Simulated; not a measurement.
# The substitutional impurity Ge_Li in LiF (Fm-3m) at charge +1, part 2 of 2

How does the lattice of LiF (Fm-3m) respond to Ge_Li at charge +1, and which states lie at the filling edge? The model is a cell of 54 host atoms with 1 Li taken out and 1 Ge put in.

Plane-wave PAW DFT, PBEsol; relaxation and single points of a defect supercell at fixed charge in a uniform background.

So far: The structure; Geometry, PBEsol.

### Step 3. Single point

Level of this step: plane-wave PAW DFT, PBEsol; single point of a charged defect supercell on the structure relaxed with PBEsol; PAW set soft_1.

Defect states can disperse in a cell of this size, so the energy is taken again at a 2×2×2 shifted mesh, on the relaxed structure. This run also reports how far each state near the gap is spread.

The sampling is now a 2×2×2 shifted mesh.

File qp1.point/input.yaml:

```yaml
crystal:
  checkpoint: "../qp1.relax.run"
  host: checkpoint
total_charge: 1
basis:
  ecutwfc: 420
  xc_grid: 2
hamiltonian:
  xc: pbesol
  pseudopotentials: { kind: paw, paw: { folder: soft_1 }, xc_functional: pbe }
kpoints:
  mp_grid: { grid: [2, 2, 2], shift: [0.5, 0.5, 0.5] }
scf:
  occupations: { method: fermi_dirac, width: 0.01 }
  max_iter: 60
output:
  forces: true
  eigenvalues: true
  charged_corrections:
    epsilon: 2.09
    static_epsilon: 9.46
    defect_position: [0.666667, 0.666667, 0.333333]
  eigenstates: { localisation: true }
  populations: true
  band_densities: [{ bands: [v1, v1] }, { bands: [c1, c1] }]
  write_density: true
  write_potential: true
  volumetric_format: npy
checkpoint:
  read: "../qp1.relax.run"
  write: "../qp1.point.run"
  compress: false
  write_wavefunctions: false
  write_every: 100000
```

On the command line:

```bash
> dft run input.yaml --threads 4 --pin off --max-ram 7536MiB --backend cpu --events-out ev --progress --plain --runs-dir out
```

Numbers of over 12 decimals in the logs are rounded to 6 here.

Output:

```text
[...]
crystal.checkpoint: the structure is that of <dir>, a `relax` run, at its step 4: its result, under pbesol at a charge of 1 e; 54 atoms read, 0 with a starting moment; crystal.structure_sha256 for this input is
[...]
Crystal: 54 atoms, lattice volume = 434.138 Å³
Basis set: ecut = 420 eV, 8441 PW (Γ), exchange–correlation on 120×120×120 points (8 copies of the dense FFT grid, shifted against one another)
Bands: 194, of which v1, the nominal top of the filled ones, is band 140 counted from 1 (139 counted from 0)
Symmetry: 1 space group operations
[...]
k-points: 4 of 8 (time reversal used)
[...]
Stability of the state it starts from, as read at its close in the unpolarized treatment: not read negative (Ritz values of 1 − χ₀K, real part plus size of imaginary part, from 1.1 to 1.4, by its mixing steps under no symmetry)
[...]
iter 1 solved again at ethr=8.34e-7 eV; its pass at ethr=3.10e-3 eV (dr2=2.34e-3 eV) is discarded
[...]
SCF iter   6: F=-31228.344517 eV  HF=-31228.344517 eV  |F-HF|=2.47e-8  |Δ(HF+E_count)|=   4.81e-8  Δρ=2.36e-6  dr2=3.09e-8  ethr=3.57e-11  ⟨swp⟩=16.5  Hψ=5470  notcnv=0
SCF 1 converged in 6 iterations: F = -31228.344517 eV  dr2 = 3.09e-8
[...]
SCF converged after 6 iterations
Free energy (F): -31228.344517 eV
[...]
Internal energy: -31228.344517 eV  (E = F + TS)
E sigma→0 (E₀):  -31228.344517 eV
Fermi energy:    6.679762 eV
[...]
--- Forces (eV/Å), atoms counted from 1 ---
  atom   1  Li    -0.00020587     0.00103012     0.00182145
  atom   2  F      0.00170960     0.00128852     0.00107305
  [... 18 atoms left out ...]
  atom  21  Li    -0.00055308     0.00156632     0.00002105
  [... 6 atoms left out ...]
  atom  28  F     -0.00071304     0.00010664    -0.01266554
  [... 3 atoms left out ...]
  atom  32  F     -0.00022159    -0.01299817    -0.00008830
  [... 1 atom left out ...]
  atom  34  F      0.01343958    -0.00045939    -0.00006720
  [... 2 atoms left out ...]
  atom  37  Li     0.00050852     0.00018069    -0.00157762
  [... 6 atoms left out ...]
  atom  44  F     -0.01025638    -0.00014135    -0.00016719
  [... 1 atom left out ...]
  atom  46  F     -0.00118208     0.01218715    -0.00067037
  [... 2 atoms left out ...]
  atom  49  Li     0.00176114     0.00000974    -0.00028380
  atom  50  F     -0.00046126    -0.00115384     0.01320875
  atom  51  Ge    -0.00146839     0.00107040    -0.00088244
  [... 3 atoms left out ...]
  max |Σ_I F_I| component: 3.05e-6 eV/Å
--- Charged-cell corrections in eV (Makov–Payne, q = +1.000 e, ε = 2.090 of the electrons, 9.460 with the ions) ---
[...]
E_corr1          = +1.314032  (monopole, q²α_M/2εL)
  F Makov-Payne    = n/a  (the rows are of the electrons' constant alone; dft place-levels tells what screens the charge)
[...]
--- Band table (eV) ---
[...]
[... further k-points left out ...]
--- Löwdin populations: 54 sites ---
  site symbol       q [e]
     0     Li      2.2175
     1      F      7.7181
  [... 18 atoms left out ...]
    20     Li      2.2199
  [... 6 atoms left out ...]
    27      F      7.6011
  [... 3 atoms left out ...]
    31      F      7.6010
  [... 1 atom left out ...]
    33      F      7.6008
  [... 2 atoms left out ...]
    36     Li      2.2199
  [... 6 atoms left out ...]
    43      F      7.6013
  [... 1 atom left out ...]
    45      F      7.6011
  [... 2 atoms left out ...]
    48     Li      2.2199
    49      F      7.6010
    50     Ge     13.1070
  [... 3 atoms left out ...]
  spilling = 0.005560 (of n_electrons = 280.000000)
--- Band densities, each state counted as filled ---
  window                                       electrons  max residual (eV)  cut levels
  bands: [v1, v1]                               2.000000             2.2e-9           0
  bands: [c1, c1]                               2.000000             1.9e-4           0
```

The job ended after 22 s (4 threads of Arm Neoverse V2, shared host; peak memory 1.8 GiB; 80 s of CPU time).

Reading the cycles: dr2 is the Hartree energy of the density residual (eV), the measure of convergence; HF is the Harris–Foulkes estimate of the energy, which meets the free energy F at convergence.

Under PBEsol at a 2×2×2 shifted mesh the largest force component on this structure is 0.01 eV/Å.

From eigenstates.tsv, first k-point; energies on the run's zero. The participation number counts the atoms that a state is spread over, of 54; bands count from 0.

```tsv
spin	band	energy (eV)	occupation	participation	largest share on	share
both	134	1.319	2.00	20.7	F30	0.06
both	135	1.364	2.00	17.8	F42	0.09
both	136	1.364	2.00	17.8	F2	0.09
both	137	1.446	2.00	23.6	F26	0.06
both	138	1.446	2.00	23.6	F26	0.06
both	139	4.004	2.00	5.6	Ge51	0.35
both	140	9.273	0.00	5.7	Ge51	0.38
both	141	9.368	0.00	5.3	Ge51	0.40
both	142	9.369	0.00	5.3	Ge51	0.40
both	143	11.221	0.00	51.7	F6	0.03
both	144	12.099	0.00	43.7	F26	0.03
```

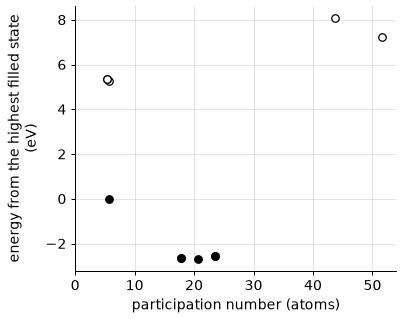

States next to the filling edge at the first k-point: energy against spread. Filled marks are occupied, open marks empty.

Under PBEsol at the first k-point of a 2×2×2 shifted mesh, the highest filled state is spread over 6 of 54 atoms, and the lowest empty one, 5.27 eV above it, is spread over 6 of 54 atoms.

Löwdin populations of the atoms near the centre, and their excess over far atoms of the same element, which can also hold differences between inequivalent host sites (the log counts sites from 0):

```tsv
atom	distance from the centre (Å)	electrons	excess
Ge51	0.00	13.107	-
F32	2.14	7.601	-0.117
F50	2.14	7.601	-0.117
F34	2.14	7.601	-0.117
F44	2.14	7.601	-0.117
F28	2.14	7.601	-0.117
F46	2.15	7.601	-0.117
Li37	2.94	2.220	0.003
```

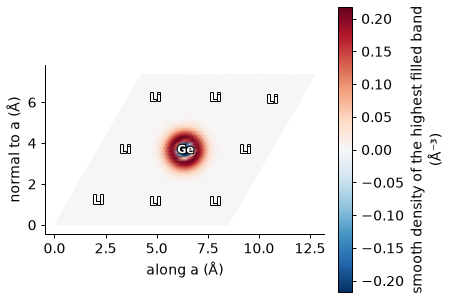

Smooth density of the highest filled band in the ac plane at fractional y = 0.667, through the centre, with atoms of Li and Ge within 0.45 Å of it.

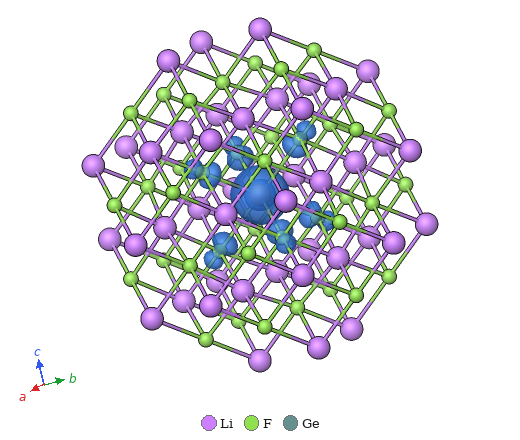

Surfaces of smooth density of the highest filled band = ±0.14 Å⁻³, which hold about 50 % of the integral of its size. The two colours are the two signs. Atoms within 5.5 Å of the centre are drawn.

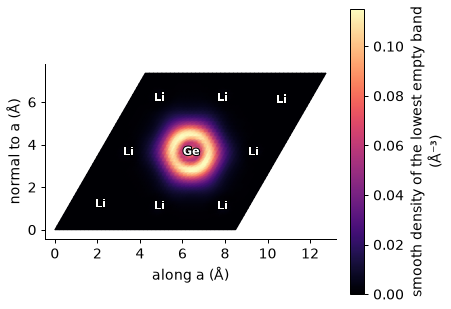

Smooth density of the lowest empty band in the ac plane at fractional y = 0.667, through the centre, with atoms of Li and Ge within 0.45 Å of it.

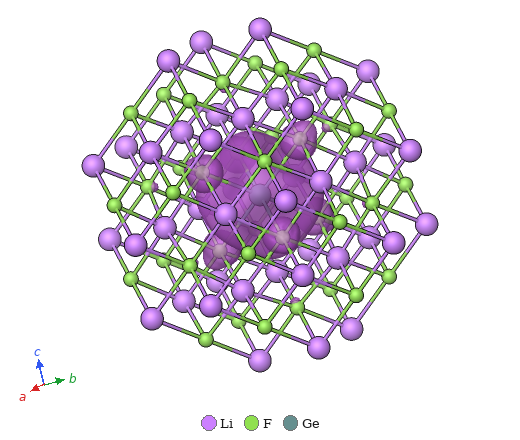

Surface of smooth density of the lowest empty band = 0.019 Å⁻³, which holds about 70 % of the integral of its size. Atoms within 5.5 Å of the centre are drawn.

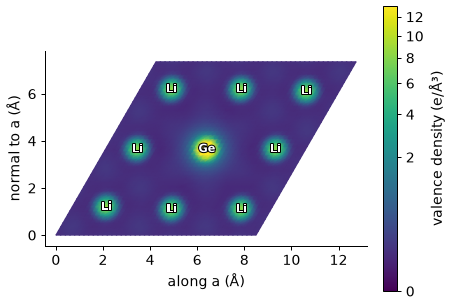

Valence density in the ac plane at fractional y = 0.667, through the centre, with atoms of Li and Ge within 0.45 Å of it. It is the smooth field of the valence electrons, not physical close to the nuclei. The colour scale is stretched toward low values.

From the caveats of place-levels on the PBEsol run of this state at a 2×2×2 shifted mesh, each cut to its opening words:

- charge +1: its alignment with the host at atomic sites is doubtful: the cell is too small to show whether the defect's potential has decayed: take a larger one

### Step 4. Results

| Quantity | Value |
| --- | --- |
| charge | +1 |
| total moment | none, the run has no spin polarisation |
| energy gained in the first finished relaxation of this state as set up | 1.73 eV, from the randomly displaced start |
| largest displacement from the ideal sites | 0.14 Å |
| neighbours of Ge51 | F 2.14, F 2.14, F 2.14, F 2.14, F 2.14, F 2.14 Å |
| correction by place-levels, image charge and alignment (PBEsol) | 0.76 eV |
| move of Ge51 off its site | 0.00 Å |
| highest filled state at the first k-point | spread over 6 of 54 atoms |
| lowest empty state at the first k-point | 5.27 eV above it, spread over 6 of 54 atoms |

**Reading.** At charge +1 the cell relaxes by 1.73 eV from its start (a figure that depends in part on that start) in its first finished relaxation; after the last one (PBEsol) atoms stand up to 0.14 Å from the ideal sites; at the first k-point the highest filled state is spread over 6 of 54 atoms and the lowest empty one lies 5.27 eV above it. place-levels (PBEsol) holds charge +1 at 0 μB, and puts (+2/+1) at 2.29 eV and (+1/0) at 6.74 eV above the valence top, with a gap of 9.06 eV. The energy fell by 1.733 eV from the randomly displaced start; against the sites as typed, F44 ends farthest off, by 0.14 Å, once the mean shift is taken out. Against a neutral run at the same places, place-levels reads the difference in charge as narrow (1.19 Å where it is widest against the cell, wide from 1.20 Å); the carrier so read can be that of either run. What this leaves open: the images are only 8.5 Å apart; PBEsol makes the gap too small and tends to spread out bound carriers.

[Logs are printed without paths, hosts, clocks, repeated set-up lines and the standing remarks that a program may print on its own settings, such as how far it seeks lower states.]

[Hosts, paths, dates, database ids (printed as entryN), source tags and the programs' standing remarks are cut or masked in the printed files.]

[A defect's name tells the site on which it was built; relaxed atoms can leave that site.]

[For some hosts the program warned that the k-mesh of the response run may be too coarse for force constants and the static dielectric constant; such warnings are not shown here.]
